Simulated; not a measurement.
## Magnetic state of RbCo2Se2 from several starts

Does RbCo2Se2 prefer parallel or opposed moments?

Calculated with an electronic-structure code; PBEsol with U = 3.5 eV on Co d; plane-wave spin-polarised DFT, collinear, default PAW files, self-consistent single point.

## 1. Set-up

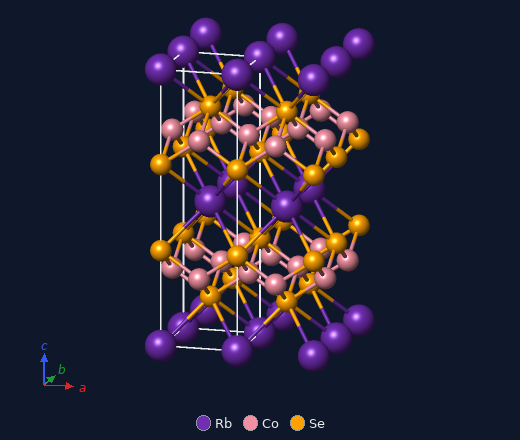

The starting structure, seen slightly off an axis (rubidium purple, cobalt pink, selenium orange). 2×2×1 cells are drawn. This picture shows the conventional cell, with its axes. Some periodic images of atoms are drawn too.

## 2. Order 1, typed as ferro ++

The first start has every moment pointing the same way.

Input file input.yaml:

```yaml
crystal:
  lattice:
    - [-1.958715, 1.958715, 6.976112]
    - [1.958715, -1.958715, 6.976112]
    - [1.958715, 1.958715, -6.976112]
  atoms:
    - { symbol: Rb, position: [0.0, 0.0, 0.0] }
    - { symbol: Co, position: [0.75, 0.25, 0.5], spin: 3.0 }
    - { symbol: Co, position: [0.25, 0.75, 0.5], spin: 3.0 }
    - { symbol: Se, position: [0.344085, 0.344085, 0.0] }
    - { symbol: Se, position: [0.655915, 0.655915, 0.0] }
magnetization:
  spin_polarized: true
kpoints:
  mp_grid: { grid: [10, 10, 10] }
hamiltonian:
  xc: pbesol
  hubbard:
    sites: [{ species: Co, l: d, u_eff: 3.5 }]
    projectors: ortho-atomic
scf:
  occupations: { method: fermi_dirac, width: 0.1 }
checkpoint:
  write: ground.run
  compress: false
  write_wavefunctions: false
  write_every: 100000
```

The run is started by

```console
> dft run input.yaml --threads 4 --pin off --max-ram 8192MiB --backend cpu --events-out ev --progress --plain --runs-dir out
```

Numbers of over 12 decimals in the logs are rounded to 6 here.

What it wrote:

```text
basis.fft_grid_basis auto: the FFT boxes are laid along the combinations [[1, 0, 1], [0, 1, 1], [0, 0, 1]] of the cell's own vectors, 3.917, 3.917 and 7.506 Å long. The dense box has 27×27×54 points. Along the cell's own vectors, as sized, it would have 54×54×54, 4.00 times as many. Of the 16 symmetry operations that the crystal satisfies within crystal.symmetry.tolerance (time reversal apart; of a slab, those that k [...]
Engine: dft, aarch64-unknown-linux-gnu
Pseudopotentials: kind: paw
Pseudopotential: Rb, paw, valence charge 9, recommended cutoff 420 eV (normal), Rb.paw
Pseudopotential: Co, paw, valence charge 17, recommended cutoff 420 eV (normal), Co.paw
Pseudopotential: Se, paw, valence charge 16, recommended cutoff 420 eV (normal), Se.paw
Functional definition: PBEsol
  exchange = pbesol_x
  correlation = pbesol_c
Crystal: 5 atoms, lattice volume = 107.057 Å³
Basis set: ecut = 420 eV, 2139 PW (Γ), FFT grids on a1+a3, a2+a3, a3
Bands: 49, of which v1, the nominal top of the filled ones, is band 38 counted from 1 (37 counted from 0)
Symmetry: 16 space group operations
Space group: I4/mmm (ITA 139), of the structure as read, at distance tolerance 4.7e-5 Å
Magnetic group: BNS 139.531 (UNI 1191), of the structure as read, at distance tolerance 4.7e-5 Å
k-points: 102 of 1000
Non-local potential: Rb, projectors of the file, l = 0: 3, l = 1: 2, l = 2: 2
Non-local potential: Co, projectors of the file, l = 0: 3, l = 1: 2, l = 2: 3, l = 3: 1
Non-local potential: Se, projectors of the file, l = 0: 2, l = 1: 2, l = 2: 3, l = 3: 1
PAW form: soft (Blöchl's): semilocal exchange-correlation on the pseudo side does not see the compensation charge
PAW frozen core: Rb, regenerated for the run's functional, and the local potential with it (the file was generated under x = pbe(κ = 0.804, μ = 0.219515), c = pbe(β = 0.066725))
PAW frozen core: Co, regenerated for the run's functional, and the local potential with it (the file was generated under x = pbe(κ = 0.804, μ = 0.219515), c = pbe(β = 0.066725))
PAW frozen core: Se, regenerated for the run's functional, and the local potential with it (the file was generated under x = pbe(κ = 0.804, μ = 0.219515), c = pbe(β = 0.066725))
PAW one-centre angular grid: Rb, 110 points (default); XC on 64 Gauss nodes
PAW one-centre angular grid: Co, 590 points (default); XC on 64 Gauss nodes
PAW one-centre angular grid: Se, 590 points (default); XC on 64 Gauss nodes
Initial density: superposition of atomic densities (chi_scale 0.1, normalization cell, long waves kept (reshape's long-wave potential 0.06 eV rms))
Starting moments: Σ|m| = 6 μB on 2 of 5 sites
Initial wavefunctions: pseudopotential atomic-orbital guess
Functional: x = pbesol(κ = 0.804, μ = 0.123457), c = pbesol(β = 0.046)
SCF iter   1: F=—  HF=-24252.427165 eV  |F-HF|=—  |Δ(HF+E_count)|=         —  Δρ=1.90e-1 (↑3.26e-2 ↓1.90e-1)  dr2=4.04e1  dr2_m=8.66e0  M=2.763 μB ∫|m|=2.828 μB  β_m=0.30  ethr=3.10e-3  ⟨swp⟩=7.7  Hψ=39585  notcnv=0
preconditioner: auto → Kerker (q_TF=auto, 2.571 Å⁻¹)  [metal: Δε(μ)=0.006 eV  Ē_g=10.920 eV  σ=0.100 eV  W_gap=0.01  n_scr=32 (ndim 8)  ℏωp=21.8 eV  f_vac=0.032  D(μ)=2.22/eV (n_scr^D=12)]
spin=Collinear: Kerker preconditioning applied to the charge; magnetization (m = ρ↑ − ρ↓) channel mixes plain (no charge-response kernel on spin).
SCF iter   2: F=—  HF=-24249.684439 eV  |F-HF|=—  |Δ(HF+E_count)|=    2.74e0  Δρ=4.14e-2 (↑4.14e-2 ↓3.13e-2)  dr2=2.83e0  dr2_m=1.93e-1  M=4.539 μB ∫|m|=4.637 μB  β_m=0.30  ethr=3.10e-3  ⟨swp⟩=3.3  Hψ=22999  notcnv=0  defer=606
SCF iter   3: F=—  HF=-24249.298278 eV  |F-HF|=—  |Δ(HF+E_count)|=   3.86e-1  Δρ=2.87e-2 (↑2.27e-2 ↓2.87e-2)  dr2=1.45e0  dr2_m=4.32e-1  M=4.144 μB ∫|m|=4.239 μB  β_m=0.30  ethr=3.10e-3  ⟨swp⟩=2.5  Hψ=15931  notcnv=0  defer=466
SCF iter   4: F=—  HF=-24249.001023 eV  |F-HF|=—  |Δ(HF+E_count)|=   2.97e-1  Δρ=1.43e-2 (↑1.13e-2 ↓1.43e-2)  dr2=6.16e-1  dr2_m=4.60e-2  M=4.674 μB ∫|m|=4.781 μB  β_m=1.00  ethr=1.94e-3  ⟨swp⟩=3.0  Hψ=16783  notcnv=0  defer=466
SCF iter   5: F=—  HF=-24249.049008 eV  |F-HF|=—  |Δ(HF+E_count)|=   4.80e-2  Δρ=8.01e-3 (↑8.01e-3 ↓6.36e-3)  dr2=2.87e-1  dr2_m=3.73e-3  M=4.643 μB ∫|m|=4.787 μB  β_m=0.30  ethr=8.22e-4  ⟨swp⟩=1.8  Hψ=12468  notcnv=0  defer=500
SCF iter   6: F=—  HF=-24249.066153 eV  |F-HF|=—  |Δ(HF+E_count)|=   1.71e-2  Δρ=1.48e-2 (↑3.93e-3 ↓1.48e-2)  dr2=1.39e-1  dr2_m=6.23e-2  M=4.429 μB ∫|m|=4.565 μB  β_m=0.30  ethr=3.83e-4  ⟨swp⟩=3.5  Hψ=17896  notcnv=0  defer=500
SCF iter   7: F=—  HF=-24249.115951 eV  |F-HF|=—  |Δ(HF+E_count)|=   4.98e-2  Δρ=7.02e-3 (↑2.84e-3 ↓7.02e-3)  dr2=1.98e-2  dr2_m=2.09e-2  M=4.481 μB ∫|m|=4.619 μB  β_m=1.00  ethr=1.86e-4  ⟨swp⟩=2.2  Hψ=15961  notcnv=0  defer=558
SCF iter   8: F=—  HF=-24249.172417 eV  |F-HF|=—  |Δ(HF+E_count)|=   5.65e-2  Δρ=3.44e-3 (↑9.55e-4 ↓3.44e-3)  dr2=6.93e-3  dr2_m=2.84e-3  M=4.471 μB ∫|m|=4.610 μB  β_m=0.30  ethr=2.64e-5  ⟨swp⟩=2.0  Hψ=18179  notcnv=0  defer=562
SCF iter   9: F=—  HF=-24249.213713 eV  |F-HF|=—  |Δ(HF+E_count)|=   4.13e-2  Δρ=4.15e-3 (↑1.59e-3 ↓4.15e-3)  dr2=3.73e-3  dr2_m=7.49e-3  M=4.447 μB ∫|m|=4.584 μB  β_m=0.30  ethr=9.24e-6  ⟨swp⟩=2.0  Hψ=17224  notcnv=0  defer=562
Mixer restart at iter 9: flushing history
spin-set hold released at iteration 9 (site moments contracting): the magnetisation degrees of freedom join the quasi-Newton model from the next iteration; the mixer history was flushed
[...]
SCF 1 converged in 22 iterations: F = -24249.519600 eV  dr2 = 8.67e-9
  greatest PAW one-centre occupation: 1.003 electrons in one spin orbital (limit 2), on the Co atom at site 2 (counted from 0), in its partial waves of l = 1
Symmetry: 8 space group operations
k-points: 102 of 1000 (time reversal used)
Initial density: read from a saved state, or passed on in memory by an earlier SCF of this step, an earlier step, the calling program or the single point that the run made first
Starting moments: Σ|m| = 6 μB on 2 of 5 sites; this step starts from the density that it was given
Initial wavefunctions: those read from a saved state, or passed on in memory by an earlier step or the calling program
[...]
preconditioner: auto → Kerker (q_TF=auto, 2.571 Å⁻¹)  [metal: Δε(μ)=0.010 eV  Ē_g=10.589 eV  σ=0.100 eV  W_gap=0.02  n_scr=32 (ndim 8)  ℏωp=21.8 eV  f_vac=0.068  D(μ)=2.07/eV (n_scr^D=12)]
spin=Collinear: Kerker preconditioning applied to the charge; magnetization (m = ρ↑ − ρ↓) channel mixes plain (no charge-response kernel on spin).
[...]
SCF 2 converged in 7 iterations: F = -24249.542755 eV  dr2 = 1.39e-8
  greatest PAW one-centre occupation: 1.003 electrons in one spin orbital (limit 2), on the Co atom at site 1 (counted from 0), in its partial waves of l = 1
[...]
SCF iter   1: F=—  HF=-24249.542756 eV  |F-HF|=—  |Δ(HF+E_count)|=         —  Δρ=2.25e-6 (↑2.25e-6 ↓1.57e-6)  dr2=1.39e-8  dr2_m=1.26e-9  M=4.716 μB ∫|m|=4.790 μB  β_m=0.30  ethr=1.86e-11  ⟨swp⟩=1.5  Hψ=32071  notcnv=0
preconditioner: auto → Kerker (q_TF=auto, 2.571 Å⁻¹)  [metal: Δε(μ)=0.035 eV  Ē_g=10.630 eV  σ=0.100 eV  W_gap=0.09  n_scr=32 (ndim 8)  ℏωp=21.8 eV  f_vac=0.069  D(μ)=1.50/eV (n_scr^D=2)]
spin=Collinear: Kerker preconditioning applied to the charge; magnetization (m = ρ↑ − ρ↓) channel mixes plain (no charge-response kernel on spin).
SCF iter   2: F=-24249.542756 eV  HF=-24249.542756 eV  |F-HF|=3.46e-9  |Δ(HF+E_count)|=   1.14e-9  Δρ=2.22e-6 (↑1.12e-6 ↓2.22e-6)  dr2=4.66e-9  dr2_m=2.50e-9  M=4.716 μB ∫|m|=4.790 μB  ethr=1.85e-11  ⟨swp⟩=4.4  Hψ=23211  notcnv=0
SCF 3 converged in 2 iterations: F = -24249.542756 eV  dr2 = 4.66e-9
Symmetry: 2 space group operations
k-points: 282 of 1000 (time reversal used)
iter 1 solved again at ethr=6.22e-12 eV; its pass at ethr=1.33e-6 eV (dr2=4.66e-9 eV) is discarded
SCF iter   1: F=—  HF=-24249.542756 eV  |F-HF|=—  |Δ(HF+E_count)|=         —  Δρ=2.22e-6 (↑1.12e-6 ↓2.22e-6)  dr2=4.66e-9  dr2_m=2.50e-9  M=4.716 μB ∫|m|=4.790 μB  ethr=6.22e-12  ⟨swp⟩=1.0  Hψ=118125  notcnv=0
spin=Collinear: Kerker preconditioning applied to the charge; magnetization (m = ρ↑ − ρ↓) channel mixes plain (no charge-response kernel on spin).
SCF iter   2: F=—  HF=-24249.542756 eV  |F-HF|=—  |Δ(HF+E_count)|=   1.63e-8  Δρ=1.03e-5 (↑3.20e-6 ↓1.03e-5)  dr2=1.84e-7  dr2_m=1.31e-8  M=4.716 μB ∫|m|=4.790 μB  β_m=0.30  ethr=6.22e-12  ⟨swp⟩=4.0  Hψ=68020  notcnv=0
SCF iter   3: F=-24249.542755 eV  HF=-24249.542756 eV  |F-HF|=8.54e-8  |Δ(HF+E_count)|=   7.19e-9  Δρ=8.60e-6 (↑2.16e-6 ↓8.60e-6)  dr2=9.60e-8  dr2_m=1.17e-8  M=4.716 μB ∫|m|=4.790 μB  ethr=6.22e-12  ⟨swp⟩=1.0  Hψ=83821  notcnv=0
SCF 4 converged in 3 iterations: F = -24249.542755 eV  dr2 = 9.60e-8
Symmetry: 4 space group operations
k-points: 144 of 1000 (time reversal used)
iter 1 solved again at ethr=6.22e-12 eV; its pass at ethr=1.33e-6 eV (dr2=4.66e-9 eV) is discarded
SCF iter   1: F=—  HF=-24249.542756 eV  |F-HF|=—  |Δ(HF+E_count)|=         —  Δρ=2.22e-6 (↑1.12e-6 ↓2.22e-6)  dr2=4.66e-9  dr2_m=2.50e-9  M=4.716 μB ∫|m|=4.790 μB  ethr=6.22e-12  ⟨swp⟩=1.0  Hψ=60354  notcnv=0
spin=Collinear: Kerker preconditioning applied to the charge; magnetization (m = ρ↑ − ρ↓) channel mixes plain (no charge-response kernel on spin).
SCF iter   2: F=—  HF=-24249.542756 eV  |F-HF|=—  |Δ(HF+E_count)|=   8.91e-8  Δρ=1.73e-5 (↑8.11e-6 ↓1.73e-5)  dr2=7.27e-7  dr2_m=2.73e-8  M=4.716 μB ∫|m|=4.790 μB  ethr=1.33e-6  ⟨swp⟩=1.0  Hψ=38873  notcnv=0
SCF iter   3: F=-24249.542755 eV  HF=-24249.542756 eV  |F-HF|=1.44e-8  |Δ(HF+E_count)|=   8.32e-8  Δρ=2.34e-6 (↑2.34e-6 ↓2.31e-6)  dr2=1.31e-8  dr2_m=4.95e-10  M=4.716 μB ∫|m|=4.790 μB  ethr=1.33e-10  ⟨swp⟩=2.0  Hψ=31825  notcnv=0
an SCF along what the orbitals of the run's state read of its open shells (or to have them read: on a GPU, or by another smearing), with 12 of the crystal's symmetry operations given up (144 k-points in place of 102), reached no lower state that the run goes on to. This is no proof of a minimum
SCF converged after 2 iterations
Magnetization: 4.7163 μB (39.8582 up, 35.1418 down)
Absolute magnetization: 4.7749 μB (∫|ρ↑−ρ↓|, with the PAW one-centre terms)
Spin contamination: 0.0708 ħ² per cell (⟨S²⟩ above its minimum at these occupations)
Per-site moments (μB) at R_I (Å): [(0.016591, 1.452874), (2.039093, 0.972637), (2.088148, 0.972637), (0.110604, 0.972637), (0.110604, 0.972637)]
Free energy (F): -24249.542756 eV
Harris-Foulkes:  -24249.542756 eV  (|F-HF|=3.46e-9)
Internal energy: -24249.492182 eV  (E = F + TS)
E sigma→0 (E₀):  -24249.517469 eV
Entropy (-TS):   -0.050573 eV (-10.115 meV/atom)
Fermi energy:    9.910426 eV
--- Per-component energies (eV) ---
  E_band       = -1559.692863
  E_kinetic    = 1336.242702
  E_local      = -16833.482550  (includes V_loc(G=0)·N_el)
  E_nonlocal   = -76.866376
  E_hartree    = 7685.125071
  E_xc         = -650.120242
  E_vxc        = -739.833906  (∫ρ·V_xc dr)
  E_hubbard    = 2.855679  (on-site DFT+U / exact-exchange correction)
  E_vhub       = -21.533023  (the Hubbard potential's part of the band-sum identity)
  E_paw        = -9281.722142  (= ΣΔE_a)
  E_vpaw       = -594.473276  (= ΣTr[D̂ρ^β])
  E_aug_tail   = -0.001061  (compensation charges beyond the density's cutoff)
  E_ewald      = -6434.040674
  E_core_change = 2.517410  (= ΣΔE_core)
  E_smearing   = -0.050573  (= −TS)
  E_closure    = 0.000000  (closes the sum)
  Σ components = -24249.542756   (vs F -24249.542756, Δ=0.00e0)
--- Band table (eV; the first three rows and the last of 204) ---
  k-point 0 ↑: bands = [... 34 lower, 6.9510, 7.3214, 7.3214, 10.0597, 10.0691, 10.0691, 11.4260, 13.0160, ... 7 higher]
  k-point 1 ↑: bands = [... 34 lower, 6.9169, 7.0956, 7.4766, 9.5344, 9.6925, 9.9385, 12.2567, 13.5364, ... 7 higher]
  k-point 2 ↑: bands = [... 34 lower, 6.5895, 6.7111, 7.5486, 8.9530, 9.0267, 9.6099, 13.3258, 14.6257, ... 7 higher]
  k-point 101 ↓: bands = [... 34 lower, 9.4702, 10.9778, 10.9778, 11.3983, 12.5552, 12.5552, 12.9353, 13.2280, ... 7 higher]
Occupation matrices written to <dir>
```

Run time: 5.6 min. Hardware: 4 threads of Arm Neoverse V2, shared host; peak memory 4 GiB; 22 min of CPU time.

In the SCF lines HF is the Harris–Foulkes energy and dr2 the Hartree energy of the density residual, in eV; the loop may stop once dr2 is under the threshold and the program's other checks hold. Hψ counts applications of the Hamiltonian.

Site moment by atom:

```
atom  site moment (μB)
 Rb1              0.02
 Co2              2.04
 Co3              2.09
 Se4              0.11
 Se5              0.11
```

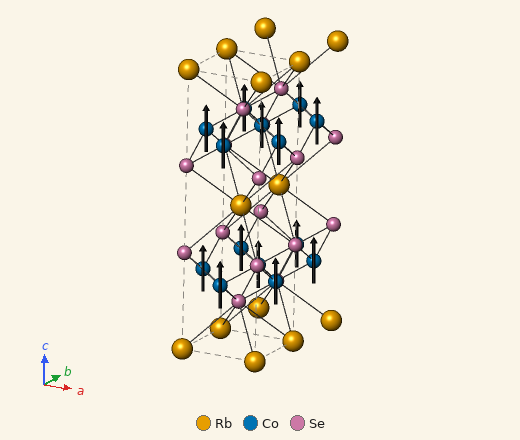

Site moment as arrows, the longest 2.09 μB. Up and down stand for the sign. Arrows give size and sign along the axis of quantisation, drawn up and down the page. 1×2×1 conventional cells are drawn. Some periodic images of atoms are drawn too.

The run ends ferromagnetic, with moments up to 2.09 μB.

## 3. Run 2 (antiferro +−)

Opposed moments come next; the k mesh has the same density, so that energies compare.

The shells start from the occupation matrices of the lowest run so far, in the hope that the orders share one orbital state.

Input file input.yaml:

```yaml
crystal:
  lattice:
    - [-1.958715, 1.958715, 6.976112]
    - [1.958715, -1.958715, 6.976112]
    - [1.958715, 1.958715, -6.976112]
  atoms:
    - { symbol: Rb, position: [0.0, 0.0, 0.0] }
    - { symbol: Co, position: [0.75, 0.25, 0.5], spin: 3.0 }
    - { symbol: Co, position: [0.25, 0.75, 0.5], spin: -3.0 }
    - { symbol: Se, position: [0.344085, 0.344085, 0.0] }
    - { symbol: Se, position: [0.655915, 0.655915, 0.0] }
magnetization:
  spin_polarized: true
kpoints:
  mp_grid: { grid: [10, 10, 10] }
hamiltonian:
  xc: pbesol
  hubbard:
    occupation_matrices:
      a1_more:
        matrix:
          - [0.9881, 0.0, 0.0, 0.0, 0.0]
          - [0.0, 0.9816, 0.0, 0.0, 0.0]
          - [0.0, 0.0, 0.9816, 0.0, 0.0]
          - [0.0, 0.0, 0.0, 0.9741, 0.0]
          - [0.0, 0.0, 0.0, 0.0, 0.9873]
      a1_less:
        matrix:
          - [0.9479, 0.0, 0.0, 0.0, 0.0]
          - [0.0, 0.1917, 0.0, 0.0, 0.0]
          - [0.0, 0.0, 0.1917, 0.0, 0.0]
          - [0.0, 0.0, 0.0, 0.8349, 0.0]
          - [0.0, 0.0, 0.0, 0.0, 0.7229]
      a2_more:
        matrix:
          - [0.9882, 0.0, 0.0, 0.0, 0.0]
          - [0.0, 0.9798, 0.0, 0.0, 0.0]
          - [0.0, 0.0, 0.9798, 0.0, 0.0]
          - [0.0, 0.0, 0.0, 0.9775, 0.0]
          - [0.0, 0.0, 0.0, 0.0, 0.9925]
      a2_less:
        matrix:
          - [0.9314, 0.0, 0.0, 0.0, 0.0]
          - [0.0, 0.3988, 0.0, 0.0, 0.0]
          - [0.0, 0.0, 0.3988, 0.0, 0.0]
          - [0.0, 0.0, 0.0, 0.9258, 0.0]
          - [0.0, 0.0, 0.0, 0.0, 0.1936]
    sites:
      - { site: 1, l: d, u_eff: 3.5, starting_ns: [{ spin: up, occupation_matrix: a1_more }, { spin: down, occupation_matrix: a1_less }] }
      - { site: 2, l: d, u_eff: 3.5, starting_ns: [{ spin: up, occupation_matrix: a2_less }, { spin: down, occupation_matrix: a2_more }] }
    projectors: ortho-atomic
scf:
  occupations: { method: fermi_dirac, width: 0.1 }
  lower_state_search: "off"
checkpoint:
  write: ground.run
  compress: false
  write_wavefunctions: false
  write_every: 100000
```

What it wrote:

```text
Warning: crystal.symmetry: narrowed to the stabiliser of the occupation matrices — unitary ops 8 → 8, anti-unitary 8 → 0; lowered by the specified shells (site 1, l: d), (site 2, l: d); largest admitted image defect 8.9e-16, smallest excluded 5.3e-1 — at a splitting's scale: the group the occupation matrices' own texture admits
[...]
Crystal: 5 atoms, lattice volume = 107.057 Å³
Basis set: ecut = 420 eV, 2139 PW (Γ), FFT grids on a1+a3, a2+a3, a3
Bands: 49, of which v1, the nominal top of the filled ones, is band 38 counted from 1 (37 counted from 0)
Symmetry: 8 space group operations
[...]
k-points: 102 of 1000 (time reversal used)
[...]
Starting moments: Σ|m| = 6 μB on 2 of 5 sites
Starting magnetic order: antiferromagnet; an inversion exchanges its spin sublattices: spin-degenerate at every k-point
[...]
SCF iter   1: F=—  HF=-24253.525893 eV  |F-HF|=—  |Δ(HF+E_count)|=         —  Δρ=1.43e-1 (↑1.41e-1 ↓1.43e-1)  dr2=4.22e1  dr2_m=9.59e0  M=-0.122 μB ∫|m|=2.484 μB  β_m=0.30  ethr=3.10e-3  ⟨swp⟩=6.3  Hψ=38129  notcnv=0  defer=154
[...]
SCF iter  25: F=-24249.457416 eV  HF=-24249.457416 eV  |F-HF|=1.03e-8  |Δ(HF+E_count)|=   2.40e-7  Δρ=2.16e-6 (↑1.70e-6 ↓2.16e-6)  dr2=1.09e-8  dr2_m=2.27e-10  M=-0.478 μB ∫|m|=4.028 μB  ethr=3.63e-11  ⟨swp⟩=1.0  Hψ=28380  notcnv=0
SCF 1 converged in 25 iterations: F = -24249.457416 eV  dr2 = 1.09e-8
[...]
SCF converged after 25 iterations
an eigenvalue changed by more than its tolerance at an iteration that met the thresholds in force, so the SCF went on 2 times, its first undamped step at iteration 23: the last check found none over its tolerance
Magnetization: -0.4775 μB (37.2612 up, 37.7388 down)
Absolute magnetization: 4.0228 μB (∫|ρ↑−ρ↓|, with the PAW one-centre terms)
[...]
Per-site moments (μB) at R_I (Å): [(-0.00231022, 1.452874), (1.595741, 0.972637), (-2.008821, 0.972637), (-0.038344, 0.972637), (-0.038344, 0.972637)]
Free energy (F): -24249.457416 eV
[...]
Internal energy: -24249.387031 eV  (E = F + TS)
E sigma→0 (E₀):  -24249.422224 eV
Entropy (-TS):   -0.070385 eV (-14.077 meV/atom)
Fermi energy:    10.103119 eV
[...]
--- Specified on-site occupations, and those of the state reported ---
  electrons in the specified blocks: 15.5680 specified, 15.6354 found
  site 1 (l=d) ↓: largest change of an orbital's occupation 0.2381; electrons 2.8891 specified, 3.0993 found; spectral distance 0.1809
  site 1 (l=d) ↑: largest change of an orbital's occupation 0.0733; electrons 4.9127 specified, 4.7677 found; spectral distance 0.0778
[...]
Occupation matrices written to <dir>
```

Elapsed: 65 s, on 4 threads; peak memory 1.1 GiB.

Site moment by atom:

| atom | site moment (μB) |
| --- | --- |
| Rb1 | 0.00 |
| Co2 | 1.60 |
| Co3 | -2.01 |
| Se4 | -0.04 |
| Se5 | -0.04 |

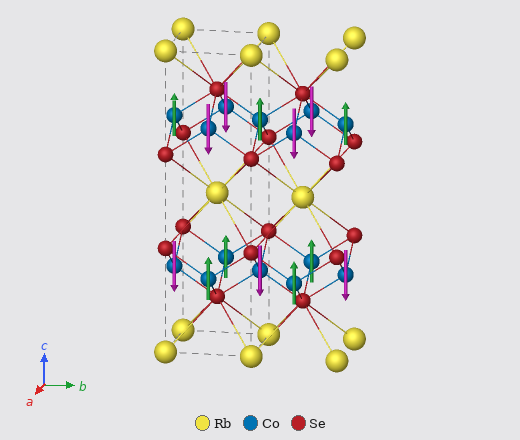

Site moment as arrows, the longest 2.01 μB. Up and down stand for the sign. Arrows give size and sign along the axis of quantisation, drawn up and down the page. The two directions have two colours. 1×2×1 conventional cells are drawn. Some periodic images of atoms are drawn too.

The run ends ferrimagnetic, with moments up to 2.01 μB, 17.1 meV an atom above the first run in free energy.

[end of part 1 of 2]

[Logs and program files are shortened in this print: banners, set-up blocks, solver, clock and traceback lines can be left out without a mark of their own.]

[Logs are printed without paths, hosts, clocks, repeated set-up lines and the standing remarks that a program may print on its own settings, such as how far it seeks lower states.]

[Hosts, paths, dates, database ids (printed as entryN), source tags and the programs' standing remarks are cut or masked in the printed files.]

[Where a cell is said to come from a database of computed structures, the database is the Materials Project.]
